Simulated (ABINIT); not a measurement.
# CsI (Pm-3m): G0W0 in ABINIT against the screening cutoff in the self-energy

Wanted: the cheapest screening cutoff in the self-energy that holds the gap of CsI (Pm-3m).

Program: ABINIT 10.8.3. Level of theory: PBE and many-body steps on it, plane waves. Results are calculated unless marked as measured.

## 1. The structure

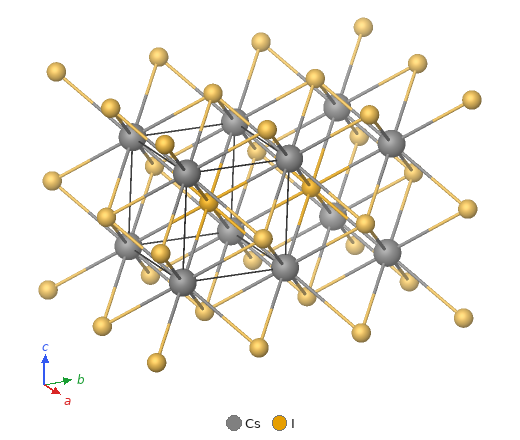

The starting structure, seen slightly off an axis (caesium grey, iodine orange). 1×2×1 cells are drawn. Some periodic images of atoms are drawn too.

The cell and positions come from the Crystallography Open Database and are kept as given unless a step says otherwise. Spin-orbit coupling is left out unless a step names it.

## 2. Screening, 4×4×4 mesh, 445 bands, screening to 217.7 eV

This step: ABINIT 10.8.3; RPA screening on PBE, plane waves, norm-conserving pseudopotentials.

The RPA dielectric matrix is built and inverted for each q.

Input file run.abi:

```
acell 3*1.0 Angstrom
rprim 
  4.566700000000 0.000000000000 0.000000000000
  0.000000000000 4.566700000000 0.000000000000
  0.000000000000 0.000000000000 4.566700000000
ntypat 2
znucl 55 53
natom 2
typat 1 2
xred 
  0.000000000000 0.000000000000 0.000000000000
  0.500000000000 0.500000000000 0.500000000000
pp_dirpath "pseudos"
pseudos "Cs.upf, I.upf"
ecut 31
ngkpt 4 4 4
nshiftk 1
shiftk 0 0 0
kptopt 1
chksymbreak 0
istwfk *1
occopt 1
irdwfk 1
optdriver 3
nband 445
ecuteps 8
inclvkb 2
awtr 1
symchi 1
indata_prefix "in"
outdata_prefix "out"
tmpdata_prefix "tmp"
```

On the command line:

```bash
> OMP_NUM_THREADS=1 mpirun -n 4 abinit run.abi > log
```

Output:

```text
.Version 10.8.3 of ABINIT. v10.8.2 released Aug 2026.

 Symmetries : space group Pm -3 m (#221); Bravais cP (primitive cubic)
[... echo of the input left out ...]
== DATASET  1 ==================================================================
-   mpi_nproc: 4, omp_nthreads: 1 (-1 if OMP is not activated)

--- !DatasetInfo
iteration_state: {dtset: 1, }
dimensions: {natom: 2, nkpt: 10, mband: 445, nsppol: 1, nspinor: 1, nspden: 1, mpw: 5400, }
cutoff_energies: {ecut:  31.0, pawecutdg:  -1.0, }
electrons: {nelect:   1.60000000E+01, charge:   0.00000000E+00, occopt:   1.00000000E+00, tsmear:   1.00000000E-02, }

 SCREENING: Calculation of the susceptibility and dielectric matrices

 Based on a program developped by R.W. Godby, V. Olevano, G. Onida, and L. Reining.
 Incorporated in ABINIT by V. Olevano, G.-M. Rignanese, and M. Torrent.
.Using double precision arithmetic ; gwpc =  8

[... cell and pseudopotentials left out ...]
--------------------------------------------------------------------------------

 ==== K-mesh for the wavefunctions ====
 Number of points in the irreducible wedge :    10
[... list of points left out ...]
 Together with 48 symmetry operations and time-reversal symmetry
 yields    64 points in the full Brillouin Zone.

 ==== Q-mesh for the screening function ====
 Number of points in the irreducible wedge :    10
[... list of points left out ...]
 Together with 48 symmetry operations and time-reversal symmetry
 yields    64 points in the full Brillouin Zone.

 setmesh: FFT mesh size selected  =    36x   36x   36
          total number of points  =        46656

 vcoul_init : cutoff-mode = AUXILIARY_FUNCTION
 q-points for optical limit:   1
     1)      0.000010    0.000020    0.000030

- screening: taking advantage of time-reversal symmetry
- Maximum band index for partially occupied states nbvw = 8
- Remaining bands to be divided among processors   nbcw = 437
- Number of bands treated by each node ~109

 Number of electrons calculated from density =   16.0000; Expected =   16.0000
 average of density, n =  0.024895
 r_s =    2.1245
 omega_plasma =   15.2200 [eV]

 calculating chi0 at frequencies [eV] :
  1    0.000000E+00    0.000000E+00
  2    0.000000E+00    1.521996E+01

--------------------------------------------------------------------------------
  q-point number  1        q = ( 0.000000, 0.000000, 0.000000) [r.l.u.]
--------------------------------------------------------------------------------
[... chi0 elements left out ...]
 For q-point:  0.000010 0.000020 0.000030
  dielectric constant =   3.1233
  dielectric constant without local fields =   3.8029

  Average fulfillment of the sum rule on Im[epsilon] for q-point    1 :    103.32  [%]
[... wings left out ...]
  q-point number  2        q = ( 0.250000, 0.000000, 0.000000) [r.l.u.]
--------------------------------------------------------------------------------
[... chi0 elements left out ...]
  Average fulfillment of the sum rule on Im[epsilon] for q-point    2 :    109.15  [%]

 [... 8 further q-points ...]
```

Run time: 5.4 min. Hardware: 4 MPI ranks of Intel Xeon Platinum 8488C (Sapphire Rapids), shared host; peak memory 4.4 GiB; 22 min of CPU time.

This step gave:

```
ε∞ with local fields, on this mesh, along the program's q direction : 3.123
the same without local fields                                       : 3.803
plasma frequency                                                    : 15.22 eV
plane waves in the screening matrix                                 : 739
```

Local fields lower ε∞ by 18 %.

## 3. 0.8 Ha

This step: G0W0 on PBE, plane waves, norm-conserving pseudopotentials.

Changes to run.abi since step 2:

```diff
@@ -23,8 +23,17 @@
 irdwfk 1
-optdriver 3
+optdriver 4
 nband 445
-ecuteps 8
-inclvkb 2
-awtr 1
-symchi 1
+gwcalctyp 0
+ecutsigx 31
+symsigma 1
+nkptgw 2
+kptgw 
+  0.5000000000 0.5000000000 0.0000000000
+  0.0000000000 0.0000000000 0.0000000000
+bdgw 
+  6 10
+  6 11
+ecuteps 0.8
+irdscr 1
+ppmodel 1
 indata_prefix "in"
```

Output:

```text
.Version 10.8.3 of ABINIT. v10.8.2 released Aug 2026.

 Symmetries : space group Pm -3 m (#221); Bravais cP (primitive cubic)
[... echo of the input left out ...]
== DATASET  1 ==================================================================
-   mpi_nproc: 4, omp_nthreads: 1 (-1 if OMP is not activated)

--- !DatasetInfo
iteration_state: {dtset: 1, }
dimensions: {natom: 2, nkpt: 10, mband: 445, nsppol: 1, nspinor: 1, nspden: 1, mpw: 5400, }
cutoff_energies: {ecut:  31.0, pawecutdg:  -1.0, }
electrons: {nelect:   1.60000000E+01, charge:   0.00000000E+00, occopt:   1.00000000E+00, tsmear:   1.00000000E-02, }

 SIGMA: Calculation of the GW corrections

 Based on a program developped by R.W. Godby, V. Olevano, G. Onida, and L. Reining.
 Incorporated in ABINIT by V. Olevano, G.-M. Rignanese, and M. Torrent.
.Using double precision arithmetic ; gwpc =  8

[... cell and pseudopotentials left out ...]
--------------------------------------------------------------------------------

 ==== K-mesh for the wavefunctions ====
 Number of points in the irreducible wedge :    10
[... list of points left out ...]
 Together with 48 symmetry operations and time-reversal symmetry
 yields    64 points in the full Brillouin Zone.

 ==== Q-mesh for screening function ====
 Number of points in the irreducible wedge :    10
[... list of points left out ...]
 Together with 48 symmetry operations and time-reversal symmetry
 yields    64 points in the full Brillouin Zone.

 vcoul_init : cutoff-mode = AUXILIARY_FUNCTION
 q-points for optical limit:   1
     1)      0.000010    0.000020    0.000030
 setmesh: FFT mesh size selected  =    45x   45x   45
          total number of points  =        91125

 Number of electrons calculated from density =   16.0000; Expected =   16.0000
 average of density, n =  0.024895
 r_s =    2.1245
 omega_plasma =   15.2200 [eV]

 === KS Band Gaps ===
  >>>> For spin  1
   Minimum direct gap =   3.9685 [eV], located at k-point      :   0.0000  0.0000  0.0000
   Fundamental gap    =   3.8826 [eV], Top of valence bands at :   0.5000  0.5000  0.0000
                                       Bottom of conduction at :   0.0000  0.0000  0.0000
 SIGMA fundamental parameters:
 PLASMON POLE MODEL  1
 number of plane-waves for SigmaX                 5257
 number of plane-waves for SigmaC and W             27
 number of plane-waves for wavefunctions          5257
 number of bands                                   445
 number of independent spin polarizations            1
 number of spinorial components                      1
 number of k-points in IBZ                          10
 number of q-points in IBZ                          10
 number of symmetry operations                      48
 number of k-points in BZ                           64
 number of q-points in BZ                           64
 number of frequencies for dSigma/dE                 9
 frequency step for dSigma/dE [eV]                0.25
 number of omega for Sigma on real axis              0
 max omega for Sigma on real axis  [eV]           0.00
 zcut for avoiding poles [eV]                     0.10

 EPSILON^-1 parameters (SCR file):
 dimension of the eps^-1 matrix on file            739
 dimension of the eps^-1 matrix used                27
 number of plane-waves for wavefunctions          5257
 number of bands                                   445
 number of q-points in IBZ                          10
 number of frequencies                               2
 number of real frequencies                          1
 number of imag frequencies                          1

 matrix elements of self-energy operator (all in [eV])

 Perturbative Calculation

--- !SelfEnergy_ee
iteration_state: {dtset: 1, }
kpoint     : [   0.500,    0.500,    0.000, ]
spin       : 1
KS_gap     :    4.255
QP_gap     :    5.754
Delta_QP_KS:    1.499
data: !SigmaeeData |
     Band     E0 <VxcDFT>   SigX SigC(E0)      Z dSigC/dE  Sig(E)    E-E0       E
        6   0.521 -10.693 -14.016   1.952   0.816  -0.226 -11.811  -1.118  -0.597
        7   0.521 -10.693 -14.016   1.952   0.816  -0.226 -11.811  -1.118  -0.597
        8   1.377 -11.175 -14.175   1.871   0.821  -0.218 -12.102  -0.927   0.450
        9   5.632  -6.875  -3.183  -3.015   0.845  -0.183  -6.303   0.572   6.204
       10   6.310  -7.494  -3.617  -2.996   0.845  -0.184  -6.750   0.744   7.054

--- !SelfEnergy_ee
iteration_state: {dtset: 1, }
kpoint     : [   0.000,    0.000,    0.000, ]
spin       : 1
KS_gap     :    3.968
QP_gap     :    5.415
Delta_QP_KS:    1.446
data: !SigmaeeData |
     Band     E0 <VxcDFT>   SigX SigC(E0)      Z dSigC/dE  Sig(E)    E-E0       E
        6   1.291 -11.162 -14.184   1.865   0.821  -0.217 -12.113  -0.951   0.340
        7   1.291 -11.162 -14.184   1.865   0.821  -0.217 -12.113  -0.951   0.340
        8   1.291 -11.162 -14.184   1.865   0.821  -0.217 -12.113  -0.951   0.340
        9   5.259  -6.867  -3.168  -3.114   0.847  -0.180  -6.372   0.496   5.755
       10   5.570  -6.929  -3.251  -2.954   0.845  -0.184  -6.317   0.612   6.182
       11   5.570  -6.929  -3.251  -2.954   0.845  -0.184  -6.317   0.612   6.182

== END DATASET(S) ==============================================================
================================================================================

 -outvars: echo values of variables after computation  --------
           etotal      0.0000000000E+00
            nband         445
             nkpt          10
          spgroup         221
 [... the other variables as echoed above ...]

 Calculation completed.
```

The job ended after 6.6 s (4 MPI ranks; peak memory 1.8 GiB).

Numbers from this step:

```yaml
g0w0_gap_on_the_points_computed: 5.305 eV
starting_gap_on_the_mesh: 3.883 eV
k_of_the_valence_top: 0.5, 0.5, 0
k_of_the_conduction_bottom: 0, 0, 0
z_at_the_valence_top: 0.821
z_at_the_conduction_bottom: 0.847
least_direct_g0w0_gap_on_the_computed_points: 5.415 eV
```

## 4. 1.6 Ha

Changes to run.abi since step 3:

```diff
@@ -35,3 +35,3 @@
   6 11
-ecuteps 0.8
+ecuteps 1.6
 irdscr 1
```

Output:

```text
.Version 10.8.3 of ABINIT. v10.8.2 released Aug 2026.

 Symmetries : space group Pm -3 m (#221); Bravais cP (primitive cubic)
[... echo of the input left out ...]
== DATASET  1 ==================================================================
-   mpi_nproc: 4, omp_nthreads: 1 (-1 if OMP is not activated)

--- !DatasetInfo
iteration_state: {dtset: 1, }
dimensions: {natom: 2, nkpt: 10, mband: 445, nsppol: 1, nspinor: 1, nspden: 1, mpw: 5400, }
cutoff_energies: {ecut:  31.0, pawecutdg:  -1.0, }
electrons: {nelect:   1.60000000E+01, charge:   0.00000000E+00, occopt:   1.00000000E+00, tsmear:   1.00000000E-02, }

 SIGMA: Calculation of the GW corrections

 Based on a program developped by R.W. Godby, V. Olevano, G. Onida, and L. Reining.
 Incorporated in ABINIT by V. Olevano, G.-M. Rignanese, and M. Torrent.
.Using double precision arithmetic ; gwpc =  8

[... cell and pseudopotentials left out ...]
--------------------------------------------------------------------------------

 ==== K-mesh for the wavefunctions ====
 Number of points in the irreducible wedge :    10
[... list of points left out ...]
 Together with 48 symmetry operations and time-reversal symmetry
 yields    64 points in the full Brillouin Zone.

 ==== Q-mesh for screening function ====
 Number of points in the irreducible wedge :    10
[... list of points left out ...]
 Together with 48 symmetry operations and time-reversal symmetry
 yields    64 points in the full Brillouin Zone.

 vcoul_init : cutoff-mode = AUXILIARY_FUNCTION
 q-points for optical limit:   1
     1)      0.000010    0.000020    0.000030
 setmesh: FFT mesh size selected  =    45x   45x   45
          total number of points  =        91125

 Number of electrons calculated from density =   16.0000; Expected =   16.0000
[...]
number of omega for Sigma on real axis              0
 max omega for Sigma on real axis  [eV]           0.00
 zcut for avoiding poles [eV]                     0.10

 EPSILON^-1 parameters (SCR file):
 dimension of the eps^-1 matrix on file            739
 dimension of the eps^-1 matrix used                81
 number of plane-waves for wavefunctions          5257
 number of bands                                   445
 number of q-points in IBZ                          10
 number of frequencies                               2
 number of real frequencies                          1
 number of imag frequencies                          1

 matrix elements of self-energy operator (all in [eV])

 Perturbative Calculation

--- !SelfEnergy_ee
iteration_state: {dtset: 1, }
kpoint     : [   0.500,    0.500,    0.000, ]
spin       : 1
KS_gap     :    4.255
QP_gap     :    5.866
Delta_QP_KS:    1.611
data: !SigmaeeData |
     Band     E0 <VxcDFT>   SigX SigC(E0)      Z dSigC/dE  Sig(E)    E-E0       E
        6   0.521 -10.693 -14.016   1.738   0.803  -0.246 -11.965  -1.272  -0.751
        7   0.521 -10.693 -14.016   1.738   0.803  -0.246 -11.965  -1.272  -0.751
        8   1.377 -11.175 -14.175   1.592   0.807  -0.239 -12.311  -1.136   0.240
[...]
--- !SelfEnergy_ee
iteration_state: {dtset: 1, }
kpoint     : [   0.000,    0.000,    0.000, ]
spin       : 1
KS_gap     :    3.968
QP_gap     :    5.544
Delta_QP_KS:    1.576
data: !SigmaeeData |
     Band     E0 <VxcDFT>   SigX SigC(E0)      Z dSigC/dE  Sig(E)    E-E0       E
[...]
10   5.570  -6.929  -3.251  -3.075   0.841  -0.189  -6.422   0.507   6.077
       11   5.570  -6.929  -3.251  -3.075   0.841  -0.189  -6.422   0.507   6.077

== END DATASET(S) ==============================================================
================================================================================

 -outvars: echo values of variables after computation  --------
           etotal      0.0000000000E+00
            nband         445
             nkpt          10
          spgroup         221
 [... the other variables as echoed above ...]

 Calculation completed.
```

Elapsed: 12 s, on 4 MPI ranks; peak memory 2.1 GiB; 48 s of CPU time.

Numbers from this step:

| Item | Value |
| --- | --- |
| G0W0 gap on the points computed | 5.445 eV |
| starting gap on the mesh | 3.883 eV |
| k of the valence top | 0.5, 0.5, 0 |
| k of the conduction bottom | 0, 0, 0 |
| Z at the valence top | 0.807 |
| Z at the conduction bottom | 0.845 |
| least direct G0W0 gap on the computed points | 5.544 eV |

## 5. 2.8 Ha

The self-energy is evaluated for the states that the input lists, and the levels follow from it, in one-shot runs by the linearised quasiparticle equation.

Changes to run.abi since step 4:

```diff
@@ -35,3 +35,3 @@
   6 11
-ecuteps 1.6
+ecuteps 2.8
 irdscr 1
```

Output:

```text
.Version 10.8.3 of ABINIT. v10.8.2 released Aug 2026.

 Symmetries : space group Pm -3 m (#221); Bravais cP (primitive cubic)
[... echo of the input left out ...]
== DATASET  1 ==================================================================
-   mpi_nproc: 4, omp_nthreads: 1 (-1 if OMP is not activated)

--- !DatasetInfo
iteration_state: {dtset: 1, }
dimensions: {natom: 2, nkpt: 10, mband: 445, nsppol: 1, nspinor: 1, nspden: 1, mpw: 5400, }
cutoff_energies: {ecut:  31.0, pawecutdg:  -1.0, }
[...]
Band     E0 <VxcDFT>   SigX SigC(E0)      Z dSigC/dE  Sig(E)    E-E0       E
[...]
10   5.570  -6.929  -3.251  -3.106   0.840  -0.190  -6.448   0.480   6.051
       11   5.570  -6.929  -3.251  -3.106   0.840  -0.190  -6.448   0.480   6.051

== END DATASET(S) ==============================================================
================================================================================

 -outvars: echo values of variables after computation  --------
           etotal      0.0000000000E+00
            nband         445
             nkpt          10
          spgroup         221
 [... the other variables as echoed above ...]

 Calculation completed.
```

The job ended after 22 s (4 MPI ranks; peak memory 2.1 GiB; 85 s of CPU time).

This step gave:

- G0W0 gap on the points computed: 5.571 eV
- starting gap on the mesh: 3.883 eV
- k of the valence top: 0.5, 0.5, 0
- k of the conduction bottom: 0, 0, 0
- least direct G0W0 gap on the computed points: 5.667 eV

The gap on the mesh goes from 3.88 eV to 5.57 eV, a correction of +1.69 eV.

(Part 1 of 2 ends here.)

[Paths, hosts, dates, memory and timing lines, banners, echoed tables and standing remarks are left out of the program output.]

[Logs are printed without paths, hosts, clocks, repeated set-up lines and the standing remarks that a program may print on its own settings, such as how far it seeks lower states.]

[Runs of the session that timed out or met a known fault of the program may be left out.]

[Hosts, paths, dates, database ids (printed as entryN), source tags and the programs' standing remarks are cut or masked in the printed files.]

[G0W0 gaps are taken among the corrected bands and points alone; a level outside them can change the order at an edge.]

[Where the unnamed code stands beside ABINIT at settings called matched, ABINIT's density can come from a denser mesh and the files from another edition; pairs whose starting gaps differed by over 0.03 eV were left out, so agreement reads better than it is.]
